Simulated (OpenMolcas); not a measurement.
# Pt⁶⁺ among point charges: CASSCF and CASPT2 levels and susceptibility

Aim: the splitting of the states of Pt⁶⁺ in the field of 6 point charges, its lowest levels with spin-orbit coupling and its magnetic susceptibility.

Program: OpenMolcas 26.06. Level of theory: state-averaged CASSCF and CASPT2, spin-orbit coupling by RASSI with atomic mean-field integrals. These are calculated values, not measurements, unless marked.

### 1 The system

| Property | Result |
| --- | --- |
| Species | Pt⁶⁺ (platinum, Z = 78, 72 electrons) |
| Basis | ANO-RCC-VDZP [7s6p4d2f], 59 functions |
| Scalar Hamiltonian | DKH2, point nucleus |
| Inactive shells | 1s 2s 2p 3s 3p 3d 4s 4p 4d 4f 5s 5p |
| Active space | 4 electrons in 5 orbitals (5d) |
| Some configurations of this space | 5d4 |
| Orbitals | optimised for each spin and parity, averaged over all roots |

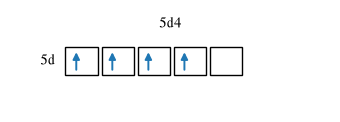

Occupation of the outer shells (arrows by Hund's rule).

The ion sits among 6 point charges of -1.7 e arranged as a trigonal prism (D3h), 2.08 Å from the ion, with a polar angle of 57.0° against the regular 49.1°.

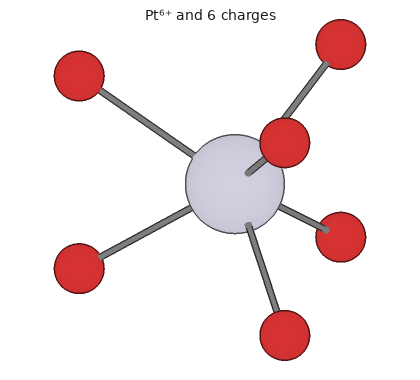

The ion and the point charges (red).

The work runs as a chain of OpenMolcas steps in one folder; each step below is one input file. Labels, J, g values, rates, χT and fits are worked out afterwards by a script from the matrices that RASSI stores.

### 2 One- and two-electron integrals

The input, a.inp:

```
&GATEWAY
Coord
1

Pt 0.0 0.0 0.0
Basis=ANO-RCC-VDZP
Group=NoSym
NoMove
AngMom=0.0 0.0 0.0
AMFI
XField
6 Angstrom 0
1.743564 0.000000 1.134188 -1.700000
-0.871782 1.509971 1.134188 -1.700000
-0.871782 -1.509971 1.134188 -1.700000
1.743564 0.000000 -1.134188 -1.700000
-0.871782 1.509971 -1.134188 -1.700000
-0.871782 -1.509971 -1.134188 -1.700000
&SEWARD
```

Command:

```
OMP_NUM_THREADS=1 MOLCAS_MEM=1689 MOLCAS_PROJECT=a pymolcas a.inp > a.log
```

The program printed:

```text
Basis set label: PT.ANO-RCC...7S6P4D2F.

      Electronic valence basis set:
      ------------------
      Associated Effective Charge  78.000000 au
      Associated Actual Charge     78.000000 au
      Nuclear Model: Point charge

      Shell  nPrim  nBasis  Cartesian Spherical Contaminant
         s      24       7        X
         p      21       6        X
         d      15       4                 X
         f      11       2                 X
                  Relativistic Douglas-Kroll-Hess integrals:
                    - DKH order of Hamiltonian: 2
                    - DKH order of Properties : 0
                  Atomic mean-field integrals
```

### 3 CASSCF: quintets, 5 roots

The input, a.inp:

```
&RASSCF
FileOrb=start.orb
Symmetry=1
Spin=5
nActEl=4 0 0
Inactive=34
Ras2=5
CIRoot=5 5 1
SDav=5
CIMx=300
Iter=120 100
PrWF=0.3
OrbListing=Nothing
MaxOrb=0
>>> COPY $Project.JobIph JOB001
```

Command:

```
OMP_NUM_THREADS=1 MOLCAS_MEM=1689 MOLCAS_PROJECT=a pymolcas a.inp > a.log
```

start.orb holds the contracted functions of the basis, ordered by shell, or the orbitals of the step before.

The program printed (excerpt; [...] marks lines left out):

```text
[...]
      Number of active orbitals                  5
[...]
      Spin quantum number                      2.0
[...]
      Active orbitals                            5
[...]
      Number of CSFs                             5
      Number of root(s) required                 5
[...]
      Convergence after  7 iterations
[...]
      Natural orbitals and occupation numbers for root  1
      sym 1:   1.000000   1.000000   1.000000  -0.000000   1.000000
      Natural orbitals and occupation numbers for root  2
      sym 1:   0.000000   1.000000   1.000000   1.000000   1.000000
      Natural orbitals and occupation numbers for root  3
      sym 1:   0.000000   1.000000   1.000000   1.000000   1.000000
::    RASSCF root number  1 Total energy: -18403.08116495
::    RASSCF root number  2 Total energy: -18403.08116494
::    RASSCF root number  3 Total energy: -18403.07998624
::    RASSCF root number  4 Total energy: -18403.07998624
::    RASSCF root number  5 Total energy: -18403.06533332
```

### 4 CASSCF: triplets, 45 roots

The input, a.inp:

```
&RASSCF
FileOrb=start.orb
Symmetry=1
Spin=3
nActEl=4 0 0
Inactive=34
Ras2=5
CIRoot=45 45 1
SDav=45
CIMx=300
Iter=120 100
PrWF=0.3
OrbListing=Nothing
MaxOrb=0
>>> COPY $Project.JobIph JOB002
```

The program printed (excerpt; [...] marks lines left out):

```text
[...]
      Number of active orbitals                  5
[...]
      Spin quantum number                      1.0
[...]
      Active orbitals                            5
[...]
      Number of CSFs                            45
      Number of root(s) required                45
[...]
      Convergence after  7 iterations
[...]
      Natural orbitals and occupation numbers for root  1
      sym 1:   0.891260   0.216461   1.784558   0.891260   0.216461
      Natural orbitals and occupation numbers for root  2
      sym 1:   0.754005   0.738723   1.371925   0.776430   0.358917
      Natural orbitals and occupation numbers for root  3
      sym 1:   0.756561   0.358918   1.371853   0.736239   0.776429
::    RASSCF root number  1 Total energy: -18402.99392897
::    RASSCF root number  2 Total energy: -18402.98931036
::    RASSCF root number  3 Total energy: -18402.98931036
[...]
::    RASSCF root number 27 Total energy: -18402.95403877
::    RASSCF root number 28 Total energy: -18402.95403876
::    RASSCF root number 29 Total energy: -18402.95388223
::    RASSCF root number 30 Total energy: -18402.95388223
```

### 5 Reference wave functions, singlets, 50 roots

The input, a.inp:

```
&RASSCF
FileOrb=start.orb
Symmetry=1
Spin=1
nActEl=4 0 0
Inactive=34
Ras2=5
CIRoot=50 50 1
SDav=50
CIMx=300
Iter=120 100
PrWF=0.3
OrbListing=Nothing
MaxOrb=0
>>> COPY $Project.JobIph JOB003
```

The program printed (excerpt; [...] marks lines left out):

```text
[...]
      Number of active orbitals                  5
[...]
      Spin quantum number                      0.0
[...]
      Active orbitals                            5
[...]
      Number of CSFs                            50
      Number of root(s) required                50
[...]
      Convergence after  6 iterations
[...]
      Natural orbitals and occupation numbers for root  1
      sym 1:   1.856778   0.071362   0.999959   0.071948   0.999952
      Natural orbitals and occupation numbers for root  2
      sym 1:   1.856778   0.071948   0.999954   0.071362   0.999957
      Natural orbitals and occupation numbers for root  3
      sym 1:   1.683386   0.409886   0.748421   0.409885   0.748422
::    RASSCF root number  1 Total energy: -18402.94799241
::    RASSCF root number  2 Total energy: -18402.94799241
::    RASSCF root number  3 Total energy: -18402.94240982
[...]
::    RASSCF root number 27 Total energy: -18402.88924478
::    RASSCF root number 28 Total energy: -18402.88477695
::    RASSCF root number 29 Total energy: -18402.87073688
::    RASSCF root number 30 Total energy: -18402.86861617
```

### 6 State interaction with spin-orbit coupling

The input, a.inp:

```
&RASSI
NrOfJobIphs=3 5 45 50
1 2 3 4 5
1 2 3 4 5 6 7 8 9 10 11 12 13 14 15 16 17 18 19 20 21 22 23 24 25 26 27
28 29 30 31 32 33 34 35 36 37 38 39 40 41 42 43 44 45
1 2 3 4 5 6 7 8 9 10 11 12 13 14 15 16 17 18 19 20 21 22 23 24 25 26 27
28 29 30 31 32 33 34 35 36 37 38 39 40 41 42 43 44 45 46 47 48 49 50
IphNames
JOB001
JOB002
JOB003
EJob
SpinOrbit
DIPRint=1.0
SOCoupling=1000.0
Subsets=2
Property=9
'ANGMOM' 1 'ANGMOM' 2 'ANGMOM' 3 'MLTPL  1' 1 'MLTPL  1' 2 'MLTPL  1' 3
'AMFI' 1 'AMFI' 2 'AMFI' 3
SOProperty=3
'ANGMOM' 1 'ANGMOM' 2 'ANGMOM' 3
```

The program printed:

```text
SPIN-FREE ENERGIES:
  (Shifted by EMIN (a.u.) =     -18403.0811649450)

 SF State       Relative EMIN(au)   Rel lowest level(eV)    D:o, cm**(-1)      L_eff

     1             0.0000000000        0.0000000000              0.0000         2.0
     2             0.0000000030        0.0000000828              0.0007         2.0
     3             0.0011787084        0.0320742893            258.6966         2.0
     4             0.0011787097        0.0320743256            258.6969         2.0
     5             0.0158316272        0.4308005218           3474.6405         2.0
     6             0.0872359716        2.3738117184          19146.0827         4.5
     7             0.0918545852        2.4994905957          20159.7512         4.8
     8             0.0918545859        2.4994906154          20159.7514         4.8
     9             0.0943104513        2.5663181168          20698.7515         4.3
    10             0.0943705449        2.5679533462          20711.9405         4.3
    11             0.0959514271        2.6109713438          21058.9041         5.0
    12             0.0959514271        2.6109713438          21058.9041         5.0
    13             0.0973764552        2.6497483325          21371.6616         4.9
    14             0.0973764578        2.6497484046          21371.6622         4.9
    15             0.1020209543        2.7761315928          22391.0113         4.9
    16             0.1020209543        2.7761315928          22391.0113         4.9
    17             0.1058227347        2.8795833069          23225.4057         3.1
    18             0.1089578463        2.9648940401          23913.4831         2.1
    19             0.1089578468        2.9648940547          23913.4833         2.1
    20             0.1125105035        3.0615667666          24693.2013         3.1
    21             0.1125105055        3.0615668232          24693.2017         3.1
    22             0.1152227299        3.1353702072          25288.4662         3.2
    23             0.1152227317        3.1353702578          25288.4666         3.2
    24             0.1154578991        3.1417694887          25340.0799         4.2
    25             0.1154911705        3.1426748485          25347.3821         4.2
    26             0.1186762648        3.2293456784          26046.4295         2.2
    27             0.1191485527        3.2421972891          26150.0847         3.6
    28             0.1191689829        3.2427532218          26154.5686         3.6
    29             0.1193364976        3.2473115292          26191.3338         3.9
    30             0.1193364982        3.2473115458          26191.3340         3.9
    31             0.1251181938        3.4046394991          27460.2695         3.9
    32             0.1271261800        3.4592795860          27900.9715         4.1
    33             0.1271261800        3.4592795860          27900.9715         4.1
    34             0.1272827116        3.4635390265          27935.3262         3.5
    35             0.1272827120        3.4635390394          27935.3263         3.5
    51             0.1331725347        3.6238092781          29227.9930         5.5
    52             0.1331725347        3.6238092781          29227.9930         5.5
    53             0.1387551208        3.7757191868          30453.2290         4.9
    54             0.1391358832        3.7860802583          30536.7967         5.9
    55             0.1391926533        3.7876250525          30549.2563         5.9
Eigenvalues of complex Hamiltonian:
   -----------------------------------
  (Shifted by EMIN (a.u.) =     -18403.0811649450)

 SO State       Relative EMIN(au)   Rel lowest level(eV)    D:o, cm**(-1)     J-value

     1            -0.0992430424        0.0000000000              0.0000         0.1
     2            -0.0676137772        0.8606761532           6941.8213         1.0
     3            -0.0639323050        0.9608541154           7749.8111         0.7
     4            -0.0639323030        0.9608541694           7749.8115         0.7
     5            -0.0390246092        1.6386270452          13216.4184         1.8
     6            -0.0390246081        1.6386270746          13216.4187         1.8
     7            -0.0367416661        1.7007490931          13717.4665         1.1
     8            -0.0367416646        1.7007491325          13717.4669         1.1
     9            -0.0361796182        1.7160431950          13840.8218         2.1
    10            -0.0188648619        2.1872017154          17640.9715         1.3
    11            -0.0188583396        2.1873791958          17642.4030         1.3
    12            -0.0188141400        2.1885819293          17652.1037         3.0
    13            -0.0175837797        2.2220617387          17922.1366         3.0
    14            -0.0175837794        2.2220617461          17922.1366         3.0
    15            -0.0148367878        2.2968111959          18525.0316         2.6
    16            -0.0148367867        2.2968112254          18525.0319         2.6
    17            -0.0085823384        2.4670034351          19897.7246         1.6
    18            -0.0085823384        2.4670034350          19897.7246         1.6
    19            -0.0069843431        2.5104871014          20248.4440         2.8
    20            -0.0069748425        2.5107456254          20250.5292         2.8
    21            -0.0032982364        2.6107911753          21057.4509         3.9
    22            -0.0025855875        2.6301833405          21213.8593         3.3
    23            -0.0025855871        2.6301833500          21213.8594         3.3
    24            -0.0023957252        2.6353497557          21255.5292         3.8
    25            -0.0023957251        2.6353497594          21255.5293         3.8
    26             0.0290299347        3.4904855264          28152.6644         2.2
    27             0.0389633319        3.7607870320          30332.7930         3.9
    28             0.0389633326        3.7607870518          30332.7932         3.9
    29             0.0391696297        3.7664006824          30378.0702         3.4
    30             0.0391696303        3.7664006978          30378.0703         3.4
    31             0.0399997838        3.7889903249          30560.2679         1.6
    32             0.0399997837        3.7889903245          30560.2679         1.6
    33             0.0429267586        3.8686373673          31202.6647         2.9
    34             0.0429401696        3.8690023008          31205.6081         2.9
    35             0.0432974177        3.8787235157          31284.0149         3.2
    36             0.0606943863        4.3521191480          35102.2082         2.6
    37             0.0606943875        4.3521191814          35102.2085         2.6
    38             0.0644061959        4.4531226328          35916.8563         3.0
    39             0.0644061973        4.4531226711          35916.8566         3.0
    40             0.0667599979        4.5171728468          36433.4561         2.2
    41             0.0667930936        4.5180734288          36440.7198         2.2
Weights of the five most important spin-orbit-free states for each spin-orbit state.

 SO State  Total energy (au)           Spin-free states, spin, and weights
 -------------------------------------------------------------------------------------------------------
    1        -0.099243       1 2.0  0.1348    2 2.0  0.1348    3 2.0  0.1226    4 2.0  0.1226   19 1.0  0.0859
    2        -0.067614       1 2.0  0.3333    2 2.0  0.3333    3 2.0  0.0814    4 2.0  0.0814   19 1.0  0.0580
    3        -0.063932       3 2.0  0.3533    5 2.0  0.1613    1 2.0  0.1120    2 2.0  0.1120    4 2.0  0.0832
    4        -0.063932       4 2.0  0.3533    5 2.0  0.1613    2 2.0  0.1120    1 2.0  0.1120    3 2.0  0.0832
    5        -0.039025       4 2.0  0.2740    3 2.0  0.2339    1 2.0  0.1675    2 2.0  0.1675    5 2.0  0.0494
    6        -0.039025       3 2.0  0.2740    4 2.0  0.2339    2 2.0  0.1675    1 2.0  0.1675    5 2.0  0.0494
    7        -0.036742       1 2.0  0.3953    3 2.0  0.1964    4 2.0  0.1964    5 2.0  0.1072   39 1.0  0.0252
    8        -0.036742       2 2.0  0.3953    4 2.0  0.1964    3 2.0  0.1964    5 2.0  0.1072   38 1.0  0.0252
    9        -0.036180       1 2.0  0.2564    2 2.0  0.2564    5 2.0  0.1782    4 2.0  0.1018    3 2.0  0.1018
   10        -0.018865       1 2.0  0.2477    2 2.0  0.2477    3 2.0  0.1719    4 2.0  0.1719   27 1.0  0.0431
   11        -0.018858       1 2.0  0.2476    2 2.0  0.2476    4 2.0  0.1721    3 2.0  0.1721   28 1.0  0.0440
   12        -0.018814       3 2.0  0.3342    4 2.0  0.3342    1 2.0  0.0844    2 2.0  0.0844   20 1.0  0.0260
```

Time for these steps: 26 s (1 thread of Arm Neoverse V1, shared host).

States without spin-orbit coupling:

| state | degeneracy | E (cm-1) | free-ion L (%) |
| --- | --- | --- | --- |
| 5E | 2 | 0 | D (100) |
| 5E | 2 | 259 | D (100) |
| 5A1 | 1 | 3475 | D (100) |
| 3A2 | 1 | 19146 | H (77) |
| 3E | 2 | 20160 | H (91) |
| 3A2 | 1 | 20699 | H (58) |
| 3A1 | 1 | 20712 | H (58) |
| 3E | 2 | 21059 | H (100) |
| 3E | 2 | 21372 | H (95) |
| 3E | 2 | 22391 | H (90) |
| 3A2 | 1 | 23225 | F (42) |
| 3E | 2 | 23913 | P (70) |
| 3E | 2 | 24693 | F (77) |
| 3E | 2 | 25288 | F (80) |
| 3A1 | 1 | 25340 | G (55) |
| 3A2 | 1 | 25347 | G (53) |
| 3A2 | 1 | 26046 | P (52) |
| 3A2 | 1 | 26150 | F (55) |
| 3A1 | 1 | 26155 | F (56) |
| 3E | 2 | 26191 | G (85) |
| 3A1 | 1 | 27460 | G (94) |
| 3E | 2 | 27901 | G (90) |
| 3E | 2 | 27935 | G (74) |
| 1E | 2 | 29228 | I (72) |

With spin-orbit coupling:

```csv
E (cm-1),Degeneracy,Label,2S+1,g
0.0,1,A1,5,
6942,1,A2,5,
7750,2,E,5,0.00 0.00 2.70
13216,2,E,5,0.00 0.00 3.36
13717,2,E,5,0.00 0.00 5.24
13841,1,A1,5,
17641,1,A1,5,
17642,1,A2,5,
17652,1,A2,5,
17922,2,E,5,0.00 0.00 2.07
18525,2,E,5,0.00 0.00 5.15
19898,2,E,5,0.00 0.00 10.82
20248,1,A1,5,
20251,1,A2,5,
21057,1,A1,5,
21214,2,E,5,0.00 0.00 6.50
21256,2,E,5,0.00 0.00 3.25
28153,1,A1,3,
30333,2,E,3,0.00 0.00 2.00
30378,2,E,3,0.00 0.00 3.63
30560,2,E,3,0.00 0.00 7.93
31203,1,A1,3,
31206,1,A2,3,
31284,1,A1,3,
```

The table of states holds 24 of 66 computed; the rest, higher up, is left out. Labels of spin-orbit levels are those of the rotation subgroup (D3 for D3h). Principal g values are given for doublets only; a zero marks a field direction without first-order Zeeman splitting.

Powder χT (cm³ K/mol): 0.00 at 2 K, 0.00 at 5 K, 0.00 at 10 K, 0.00 at 20 K, 0.01 at 50 K, 0.01 at 100 K, 0.02 at 150 K, 0.02 at 200 K, 0.03 at 250 K, 0.03 at 300 K.

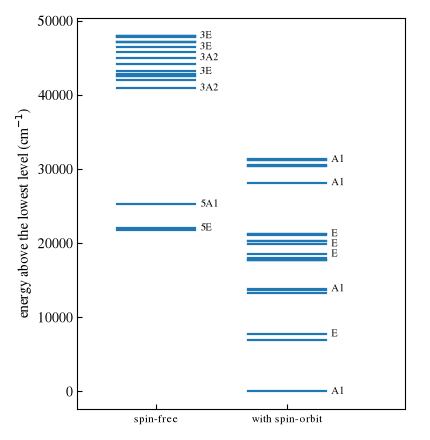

The states in the field without (left) and with (right) spin-orbit coupling.

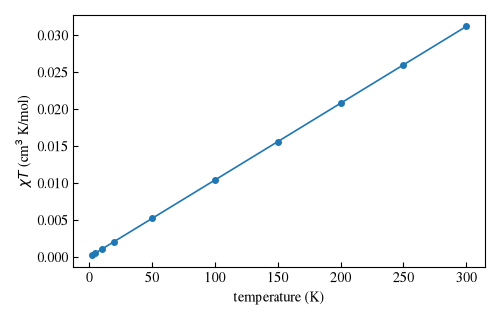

χT against temperature.

Orbitals of the lowest block (energies include the constant potential of the surroundings):

| shell | space | energy (hartree) | mean occupation | ⟨r²⟩ (bohr²) |
| --- | --- | --- | --- | --- |
| 1s | inactive | -2890.8376 | 2.000 | 0.000375 |
| 2s | inactive | -514.2480 | 2.000 | 0.00612 |
| 2p | inactive | -448.0140 | 6.000 | 0.00512 |
| 3s | inactive | -123.7324 | 2.000 | 0.0398 |
| 3p | inactive | -103.9845 | 6.000 | 0.0407 |
| 3d | inactive | -81.4778 | 10.000 | 0.0340 |
| 4s | inactive | -28.3673 | 2.000 | 0.195 |
| 4p | inactive | -21.7387 | 6.000 | 0.220 |
| 4d | inactive | -13.3061 | 10.000 | 0.253 |
| 4f | inactive | -3.9460 | 14.000 | 0.314 |
| 5s | inactive | -4.9036 | 2.000 | 1.03 |
| 5p | inactive | -2.9783 | 6.000 | 1.28 |
| 5d | RAS2 |  | 4.000 | 2.02 |

[end of part 1 of 2]
